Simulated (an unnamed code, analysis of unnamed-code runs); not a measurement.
# K2TiF6 (P-3m1):V_K (0), patterns of moments

Aim: which arrangement of moments on the neighbours of V_K in K2TiF6 (P-3m1) lies lowest at charge 0? Model: a cell of 54 host atoms with 1 K taken out, one relaxed structure.

Method: plane-wave PAW DFT, r2SCAN; single point of a defect supercell from a chosen pattern of moments, total moment held, in the unnamed code.

## Step 1: Starting point

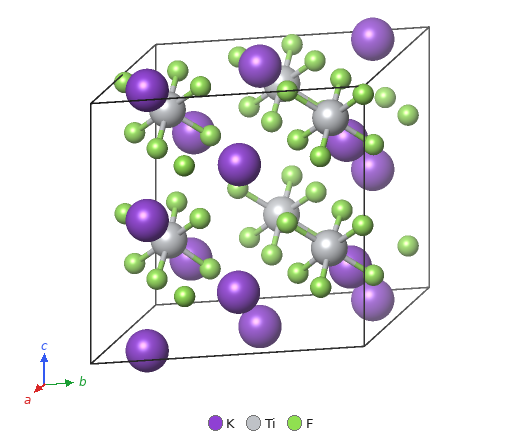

The starting structure, seen slightly off an axis (potassium purple, titanium light grey, fluorine green). Some periodic images of atoms are drawn too.

The cell holds 53 atoms: 11 K, 6 Ti and 36 F. Cell: a = 9.874 Å, b = 9.874 Å, c = 9.207 Å, α = 90.0°, β = 90.0°, γ = 120.0°. It derives from K2TiF6 (space group P-3m1). Nearest the centre at fractional (0.667, 0.667, 0.650): F41 at 2.86 Å, F44 at 2.86 Å, F37 at 2.86 Å, F51 at 2.96 Å, F46 at 2.96 Å, F50 at 2.96 Å, F49 at 2.96 Å, F47 at 2.96 Å.

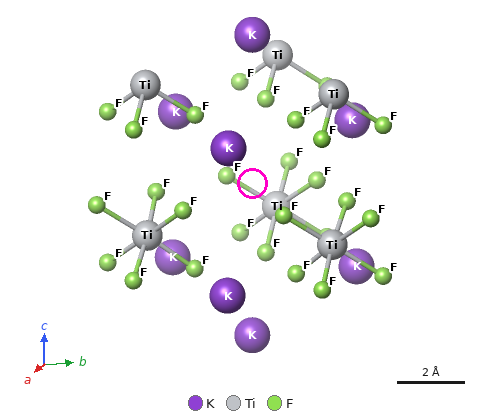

The atoms within 5 Å of the centre. A ring marks the centre wherever it is empty.

The cell's shortest repeat is 9.2 Å.

## Step 2: The first start

Dangling bonds can carry their moments parallel or opposed, and an SCF tends to stay where it starts, so several patterns are tried without symmetry.

Starting moments of +1, −1 or 0 μB sit on F41, F44, F37 and F51; their sum is held.

File signs.q0_M1.r2scan.0/input.yaml:

```yaml
crystal:
  lattice:
    - [8.55128666, 4.93708766, 0.0]
    - [-8.55128666, 4.93708766, 0.0]
    - [0.0, 0.0, 9.20668918]
  atoms:
    - { symbol: K, position: [-0.0028661994, 0.6665898258, 0.35308307978] }
    - { symbol: K, position: [0.33596578107, 0.33595139041, 0.35305010921] }
    - { symbol: K, position: [0.66643635384, -0.0029256579, 0.35309603087] }
    - { symbol: K, position: [-0.00021607397, 0.3332265051, 0.15155475483] }
    - { symbol: K, position: [0.33318783796, -3.722263e-05, 0.15173414203] }
    - { symbol: K, position: [0.6664993921, 0.66659053859, 0.14636128653] }
    - { symbol: Ti, position: [0.00505632541, 0.00513435744, 0.00217597609] }
    - { symbol: Ti, position: [0.3279112676, 0.66655029191, 0.00214202365] }
    - { symbol: Ti, position: [0.66649974761, 0.32806625183, 0.00209739913] }
    - { symbol: F, position: [0.16181947512, 0.00614014139, 0.38653688301] }
    - { symbol: F, position: [0.48417619549, 0.66648451291, 0.38040330697] }
    - { symbol: F, position: [0.82227857936, 0.32690784883, 0.38647763611] }
    - { symbol: F, position: [0.00605726818, 0.16198872849, 0.38673178435] }
    - { symbol: F, position: [0.32708587571, 0.82242991653, 0.38669118695] }
    - { symbol: F, position: [0.66658373721, 0.48426743791, 0.38050662575] }
    - { symbol: F, position: [0.17107142383, 0.51080325461, 0.38649696999] }
    - { symbol: F, position: [0.51062096875, 0.1712761803, 0.38655278628] }
    - { symbol: F, position: [0.84879113695, 0.84889482349, 0.38047230406] }
    - { symbol: F, position: [0.16149240884, 0.16175244993, 0.11700622915] }
    - { symbol: F, position: [0.48649639895, 0.82491815757, 0.11519618624] }
    - { symbol: F, position: [0.82464325613, 0.48675860701, 0.11525500308] }
    - { symbol: F, position: [0.17138251541, 0.6665515295, 0.1169488355] }
    - { symbol: F, position: [0.5082327542, 0.3284915206, 0.11515173224] }
    - { symbol: F, position: [0.84640127432, 0.00472857335, 0.11526833473] }
    - { symbol: F, position: [0.00476079692, 0.84663282301, 0.11545871921] }
    - { symbol: F, position: [0.32840141738, 0.50848194562, 0.11547721095] }
    - { symbol: F, position: [0.66651926187, 0.17165569345, 0.11712292165] }
    - { symbol: K, position: [-0.01598944833, 0.6665500629, 0.84019404751] }
    - { symbol: K, position: [0.34896672022, 0.34904022981, 0.84021653134] }
    - { symbol: K, position: [0.66647750199, -0.01597248354, 0.84030563582] }
    - { symbol: K, position: [-0.00012871743, 0.33319414478, 0.65178158981] }
    - { symbol: K, position: [0.33317553832, -0.00016007498, 0.65177372987] }
    - { symbol: Ti, position: [-0.00094399771, -0.00089252389, 0.50085459272] }
    - { symbol: Ti, position: [0.33394611514, 0.66650700323, 0.50079626518] }
    - { symbol: Ti, position: [0.66651726428, 0.33393454471, 0.50080146733] }
    - { symbol: F, position: [0.16208847148, 0.00503203942, 0.88861444557] }
    - { symbol: F, position: [0.48543617492, 0.66648130737, 0.8921364925], spin: -1.0 }
    - { symbol: F, position: [0.82362400715, 0.32812332048, 0.88857928773] }
    - { symbol: F, position: [0.00482014778, 0.16193365007, 0.8883889736] }
    - { symbol: F, position: [0.32796094422, 0.82350271327, 0.88833047305] }
    - { symbol: F, position: [0.66649690484, 0.48543984179, 0.89182009207], spin: 1.0 }
    - { symbol: F, position: [0.17100538579, 0.5093143866, 0.88858066061] }
    - { symbol: F, position: [0.50945752953, 0.1709556882, 0.88851698291] }
    - { symbol: F, position: [0.84762536295, 0.84747646066, 0.89215347657], spin: 1.0 }
    - { symbol: F, position: [0.15935236538, 0.15926959113, 0.61328966291] }
    - { symbol: F, position: [0.48565985355, 0.82855976915, 0.6106814363] }
    - { symbol: F, position: [0.82883639174, 0.48562264326, 0.61050113494] }
    - { symbol: F, position: [0.17366976014, 0.66641627576, 0.61323333933] }
    - { symbol: F, position: [0.50443219519, 0.32354251782, 0.61067818368] }
    - { symbol: F, position: [0.84733678443, 0.00958406571, 0.61063139424] }
    - { symbol: F, position: [0.00952536759, 0.84736218354, 0.61055170783], spin: 0.0 }
    - { symbol: F, position: [0.32337725393, 0.50418436864, 0.61042191373] }
    - { symbol: F, position: [0.66649680739, 0.17363263189, 0.61310567742] }
  host:
    repeats: [1, 1, 2]
    atoms:
      - { symbol: K, position: [0.0, 0.66666667, 0.70027265] }
      - { symbol: K, position: [0.33333333, 0.33333333, 0.70027265] }
      # ... 25 more atoms of the perfect host
  symmetry: { detect: false }
basis:
  ecutwfc: 500
  xc_grid: 2
hamiltonian:
  xc: r2scan
kpoints:
  mp_grid: { grid: [1, 1, 1] }
magnetization:
  spin_polarized: true
  initial_magnetization: 1
  spin_locking: { lock_magnetization: hard }
scf:
  occupations: { method: fermi_dirac, width: 0.01 }
  max_iter: 100
  lower_state_search: "off"
output:
  forces: true
```

Started as:

```bash
$ dft run input.yaml --threads 4 --pin off --max-ram 7536MiB --backend cpu --events-out ev --progress --plain --runs-dir out
```

Numbers of over 12 decimals in the logs are rounded to 6 here.

Output:

```text
[... repeated set-up lines and file paths are left out, and long positions are rounded to six places ...]
Warning: This run holds its total moment fixed (magnetization.spin_locking.lock_magnetization: hard) and mixes its density by anderson or broyden (scf.mixing.algorithm, typed or taken by auto). [...]
Engine: dft, aarch64-unknown-linux-gnu
Pseudopotentials: kind: paw
Pseudopotential: K, paw, valence charge 9, recommended cutoff 500 eV (meta_gga), K.paw
Pseudopotential: Ti, paw, valence charge 12, recommended cutoff 500 eV (meta_gga), Ti.paw
Pseudopotential: F, paw, valence charge 7, recommended cutoff 500 eV (meta_gga), F.paw
Functional definition: r2SCAN
  parameter k0 = 0.174
  parameter k1 = 0.065
  parameter a1 = 4.9479
  exchange = r2scan_x(k0 = k0, k1 = k1, a1 = a1)
  correlation = r2scan_c
Crystal: 53 atoms, lattice volume = 777.384 Å³
Basis set: ecut = 500 eV, 19725 PW (Γ), exchange–correlation on 150×150×144 points (8 copies of the dense FFT grid, shifted against one another)
Bands: 265, of which v1, the nominal top of the filled ones, is band 212 counted from 1 (211 counted from 0)
Symmetry: 1 space group operations
k-points: 1
Non-local potential: K, projectors of the file, l = 0: 3, l = 1: 2, l = 2: 2
Non-local potential: Ti, projectors of the file, l = 0: 3, l = 1: 2, l = 2: 3, l = 3: 1
Non-local potential: F, projectors of the file, l = 0: 2, l = 1: 2, l = 2: 1
PAW form: soft (Blöchl's): semilocal exchange-correlation on the pseudo side does not see the compensation charge
PAW frozen core: K, regenerated for the run's functional (the file was generated under x = pbe(κ = 0.804, μ = 0.219515), c = pbe(β = 0.066725))
PAW frozen core: Ti, regenerated for the run's functional (the file was generated under x = pbe(κ = 0.804, μ = 0.219515), c = pbe(β = 0.066725))
PAW frozen core: F, regenerated for the run's functional (the file was generated under x = pbe(κ = 0.804, μ = 0.219515), c = pbe(β = 0.066725))
PAW one-centre angular grid: K, 302 points (default); XC on 160 Gauss nodes
PAW one-centre angular grid: Ti, 590 points (default); XC on 160 Gauss nodes
PAW one-centre angular grid: F, 302 points (default); XC on 160 Gauss nodes
Initial density: superposition of atomic densities (chi_scale 0.1, normalization cell, long waves kept (reshape's long-wave potential 0.25 eV rms))
Starting moments: Σ|m| = 3 μB on 3 of 53 sites
Initial wavefunctions: pseudopotential atomic-orbital guess
Functional: x = r2scan, c = r2scan; τ floored in thin density (d = 2e-4 eV/Å³)
SCF iter   1: F=—  HF=-61249.168964 eV  |F-HF|=—  |Δ(HF+E_count)|=         —  Δρ=5.73e-2 (↑5.72e-2 ↓5.73e-2)  dr2=1.02e2  dr2_τ=7.17e-1  dr2_m=1.28e0  M=1.000 μB ∫|m|=1.989 μB  β_m=0.30  ethr=3.10e-3  ⟨swp⟩=5.0  Hψ=2060  notcnv=0  defer=44
preconditioner: auto → Resta (q_TF=auto, 2.465 Å⁻¹)  ε∞=4.0  [insulator: Δε(μ)=0.107 eV  Ē_g=14.374 eV  σ=0.010 eV  W_gap=0.99  n_scr=198 (ndim 8)  ℏωp=25.0 eV  f_vac=0.029  D(μ)=0.93/eV (n_scr^D=0)  ε∞_Penn≈4.0]
spin=Collinear: Resta preconditioning applied to the charge; magnetization (m = ρ↑ − ρ↓) channel mixes plain (no charge-response kernel on spin).
SCF iter   2: F=—  HF=-61230.515723 eV  |F-HF|=—  |Δ(HF+E_count)|=    1.87e1  Δρ=3.10e-2 (↑2.40e-2 ↓3.10e-2)  dr2=2.27e1  dr2_τ=5.02e-1  dr2_m=2.10e0  M=1.000 μB ∫|m|=1.665 μB  β_m=0.30  ethr=3.10e-3  ⟨swp⟩=3.0  Hψ=1244  notcnv=0  defer=88  κ⁻¹=1.0e0(r=1)
SCF iter   3: F=—  HF=-61228.411314 eV  |F-HF|=—  |Δ(HF+E_count)|=    2.10e0  Δρ=2.16e-2 (↑1.83e-2 ↓2.16e-2)  dr2=1.45e1  dr2_τ=7.68e-2  dr2_m=1.15e0  M=1.000 μB ∫|m|=1.556 μB  β_m=0.30  ethr=3.10e-3  ⟨swp⟩=2.0  Hψ=628  notcnv=0  defer=88  κ⁻¹=2.9e-2(r=2)
[...]
iter 29 did not close the SCF: its close was put off for a magnetic moment that had not settled (scf_convergence_deferred on its scf_iter line)
SCF iter  29: F=-61223.334643 eV  HF=-61223.334643 eV  |F-HF|=1.19e-7  |Δ(HF+E_count)|=   2.84e-7  Δρ=2.31e-6 (↑1.64e-6 ↓2.31e-6)  dr2=7.33e-8  dr2_τ=2.14e-9  dr2_m=8.82e-9  M=1.000 μB ∫|m|=1.213 μB  β_m=1.20  ethr=2.36e-11  ⟨swp⟩=3.0  Hψ=1246  notcnv=0  κ⁻¹=9.2e-4(r=8)
iter 30 did not close the SCF: its close was put off for a magnetic moment that had not settled (scf_convergence_deferred on its scf_iter line)
SCF iter  30: F=-61223.334643 eV  HF=-61223.334643 eV  |F-HF|=2.91e-8  |Δ(HF+E_count)|=   1.19e-7  Δρ=1.46e-6 (↑9.66e-7 ↓1.46e-6)  dr2=2.29e-8  dr2_τ=7.33e-10  dr2_m=2.96e-9  M=1.000 μB ∫|m|=1.213 μB  β_m=1.20  ethr=1.73e-11  ⟨swp⟩=1.5  Hψ=1188  notcnv=0  κ⁻¹=3.8e-4(r=8)
iter 31 did not close the SCF: its close was put off for a magnetic moment that had not settled (scf_convergence_deferred on its scf_iter line)
SCF iter  31: F=-61223.334643 eV  HF=-61223.334643 eV  |F-HF|=1.33e-8  |Δ(HF+E_count)|=   2.07e-8  Δρ=7.56e-7 (↑6.88e-7 ↓7.56e-7)  dr2=1.16e-8  dr2_τ=2.95e-10  dr2_m=4.48e-10  M=1.000 μB ∫|m|=1.213 μB  β_m=1.20  ethr=5.41e-12  ⟨swp⟩=1.0  Hψ=1272  notcnv=0  κ⁻¹=3.0e-4(r=8)
iter 32 did not close the SCF: its close was put off for a magnetic moment that had not settled (scf_convergence_deferred on its scf_iter line)
SCF iter  32: F=-61223.334643 eV  HF=-61223.334643 eV  |F-HF|=1.26e-9  |Δ(HF+E_count)|=   1.38e-8  Δρ=7.42e-7 (↑3.55e-7 ↓7.42e-7)  dr2=5.99e-9  dr2_τ=1.46e-10  dr2_m=1.06e-9  M=1.000 μB ∫|m|=1.213 μB  β_m=1.20  ethr=2.75e-12  ⟨swp⟩=1.0  Hψ=1153  notcnv=0  κ⁻¹=2.8e-4(r=8)
SCF iter  33: F=-61223.334643 eV  HF=-61223.334643 eV  |F-HF|=3.27e-10  |Δ(HF+E_count)|=   2.95e-9  Δρ=2.63e-7 (↑1.63e-7 ↓2.63e-7)  dr2=1.52e-9  dr2_τ=2.33e-11  dr2_m=9.59e-11  M=1.000 μB ∫|m|=1.213 μB  ethr=1.42e-12  ⟨swp⟩=1.0  Hψ=1275  notcnv=0
SCF 1 converged in 33 iterations: F = -61223.334643 eV  dr2 = 1.52e-9
[...]
this state was not tested for a lower state beside it, because the mixer in use, unlike msr1, does not test its closes by its own steps (another_mixer; see scf.mixing.algorithm and scf.lower_state_search)
SCF converged after 33 iterations
Magnetization: 1.0000 μB (212.0000 up, 211.0000 down)
Absolute magnetization: 1.2133 μB (∫|ρ↑−ρ↓|, with the PAW one-centre terms)
Spin contamination: 0.0010 ħ² per cell (⟨S²⟩ above its minimum at these occupations)
Per-site moments (μB) at R_I (Å): [(-0.00048161, 1.143699), (-0.000481256, 1.143603), (-0.000480311, 1.143907), [... 50 left out ...]
Free energy (F): -61223.334643 eV
Harris-Foulkes:  -61223.334643 eV  (|F-HF|=3.27e-10)
Internal energy: -61223.327245 eV  (E = F + TS)
E sigma→0 (E₀):  -61223.330944 eV
Entropy (-TS):   -0.007398 eV (-0.140 meV/atom)
Fermi energy:    0.768328 (↑ 3.455929, ↓ 0.768323) eV
--- Per-component energies (eV) ---
  E_band       = -4490.663645
  E_kinetic    = 11916.238766
  E_local      = -37133.226902  (includes V_loc(G=0)·N_el)
  E_nonlocal   = 2755.042975
  E_hartree    = 14172.716348
  E_xc         = -4899.045876
  E_vxc        = -7056.334369  (∫ρ·V_xc dr)
  E_paw        = -22286.709692  (= ΣΔE_a)
  E_vpaw       = -3808.770693  (= ΣTr[D̂ρ^β])
  E_aug_tail   = 0.036767  (compensation charges beyond the density's cutoff)
  E_vtau       = 490.916844  (kinetic-family band-sum trace: ∫τ·v_τ [+ j·A + Jᵃ·Aᵃ] dr)
  E_ewald      = -25743.570756
  E_core_change = -4.808874  (= ΣΔE_core)
  E_smearing   = -0.007398  (= −TS)
  E_closure    = -0.000000  (closes the sum)
  Σ components = -61223.334643   (vs F -61223.334643, Δ=0.00e0)
--- Forces (eV/Å), atoms counted from 1 ---
  atom   1  K     -0.00058156    -0.00059256     0.00047533
  atom   2  K     -0.00073700     0.00015967     0.00083793
  [... 15 atoms left out ...]
  atom  18  F     -0.00015348    -0.00110550    -0.00060517
  [... 18 atoms left out ...]
  atom  37  F      0.00030306     0.00052296    -0.00065239
  [... 3 atoms left out ...]
  atom  41  F     -0.00016631     0.00042856     0.00053061
  [... 2 atoms left out ...]
  atom  44  F     -0.00161145    -0.00070144    -0.00068896
  [... 1 atom left out ...]
  atom  46  F     -0.00032692    -0.00013534    -0.00073349
  atom  47  F     -0.00074234     0.00004392     0.00002561
  [... 1 atom left out ...]
  atom  49  F      0.00009602    -0.00066316    -0.00097005
  atom  50  F      0.00095590    -0.00056201    -0.00022332
  atom  51  F      0.00120925    -0.00031145     0.00034750
  atom  52  F      0.00056125     0.00047546     0.00000215
  [... 1 atom left out ...]
  max |Σ_I F_I| component: 7.94e-4 eV/Å
```

Run time: 64 s. Hardware: 4 threads of Arm Neoverse V1, shared host; peak memory 2.1 GiB.

Reading the cycles: dr2 is the Hartree energy of the density residual (eV), the measure of convergence; HF is the Harris–Foulkes estimate of the energy, which meets the free energy F at convergence.

## Step 3: All starts

The runs differ in the starting moments and the total held.

```csv
functional,start,total (μB),E = F + TS over the lowest (eV),F41,F44,F37,F51,∫|m| (μB)
r2SCAN,1 1 -1 0,1,0.000,0.02,0.02,0.02,0.03,1.21
r2SCAN,0 1 0 0,1,0.000,0.02,0.02,0.02,0.03,1.21
r2SCAN,1 0 1 -1,1,0.000,0.02,0.02,0.02,0.03,1.21
r2SCAN,1 1 1 0,3,5.518,0.05,0.05,0.05,0.05,3.13
r2SCAN,0 1 1 1,3,5.518,0.05,0.05,0.05,0.05,3.13
r2SCAN,0 0 0 1,1,0.000,0.02,0.02,0.02,0.03,1.21
```

## Step 4: Outcome

```
lowest total moment (r2SCAN) : 1 μB
next total moment (r2SCAN)   : 3 μB, 5.518 eV higher
```

Under r2SCAN the 6 starts end in 2 distinct energies; a total of 1 μB lies lowest, 5.518 eV under 3 μB. In the lowest state the spheres of these neighbours hold 0.09 of the 1 μB, so most of the spin lies outside them or farther off. All runs stand on the structure relaxed at a total moment of 1 μB, which favours that state; relaxing each could change the order of states within some tenths of an eV. The smearing term reaches 23 meV, since levels at the Fermi energy are partly filled, so differences of that size aren't settled. Keep in mind: sampling at the zone centre alone can move energies of charged and open-shell states by tenths of an eV or more in cells of this size; r2SCAN makes the gap too small and tends to spread out bound carriers.

[Logs are printed without paths, hosts, clocks, repeated set-up lines and the standing remarks that a program may print on its own settings, such as how far it seeks lower states.]

[Hosts, paths, dates, database ids (printed as entryN), source tags and the programs' standing remarks are cut or masked in the printed files.]

[For some hosts the program warned that the k-mesh of the response run may be too coarse for force constants and the static dielectric constant; such warnings are not shown here.]
